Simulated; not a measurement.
# Free energy of AlP against volume

AlP in the cubic space group F4̄3m. Phonons at six volumes (LDA, Quantum ESPRESSO) give the vibrational free energy that is added to the static energy. Triangles mark the minima; the curves are shifted so that they don't overlap.

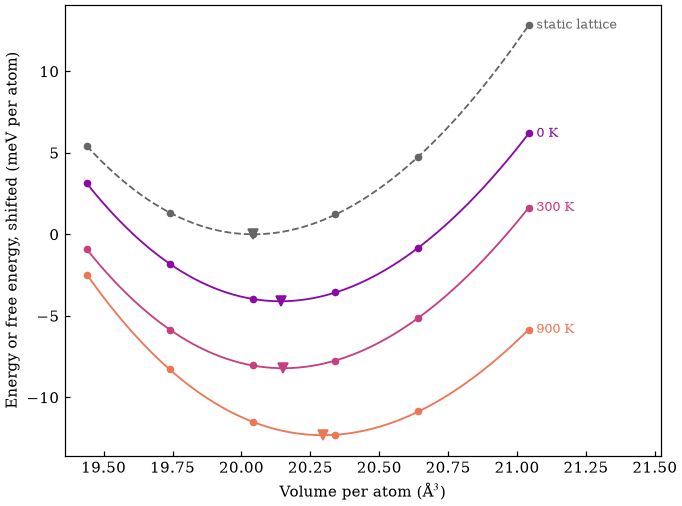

Zero-point vibrations alone move the best volume from 20.04 to 20.14 Å³ per atom, by 0.50 %. At 900 K the minimum lies at 20.29 Å³, 0.8 % above that at 0 K. Where phonons soften on expansion, a larger volume gains entropy, and with temperature that outweighs the elastic cost.

Values given without a source come from calculations.

Measured cost of this study's runs, whether or not they are used above (LDA, AlP, cutoff 40 Ry), on shared hosts:

| program | run | atoms | k-mesh | supercell | hardware | runs | wall time |
| --- | --- | --- | --- | --- | --- | --- | --- |
| Quantum ESPRESSO's pw.x | SCF | 2 | 6×6×6 | – | 8 MPI ranks of Arm Neoverse V2 | 1 | 1.2 s |
| Quantum ESPRESSO's pw.x | cell relaxation | 2 | 8×8×8 | – | 8 MPI ranks of Arm Neoverse V2 | 1 | 3.9 s |
| Quantum ESPRESSO's pw.x | SCF | 2 | 8×8×8 | – | 8 MPI ranks of Arm Neoverse V2 | 6 | 1.6 to 1.7 s each |
| Quantum ESPRESSO's ph.x | phonons by linear response | 2 | 8×8×8 | – | 8 MPI ranks of Arm Neoverse V2 | 6 | 13 to 15 s each |
| Quantum ESPRESSO's pw.x | SCF | 54 in the unit cell | 2×2×2 | 3×3×3 | 4 MPI ranks of Arm Neoverse V2 | 7 | 9.6 to 10 min each |

Each time is that of one step. Some steps read the files of earlier runs, which need not all be listed here.

[This study's Quantum ESPRESSO runs used version 7.5.]
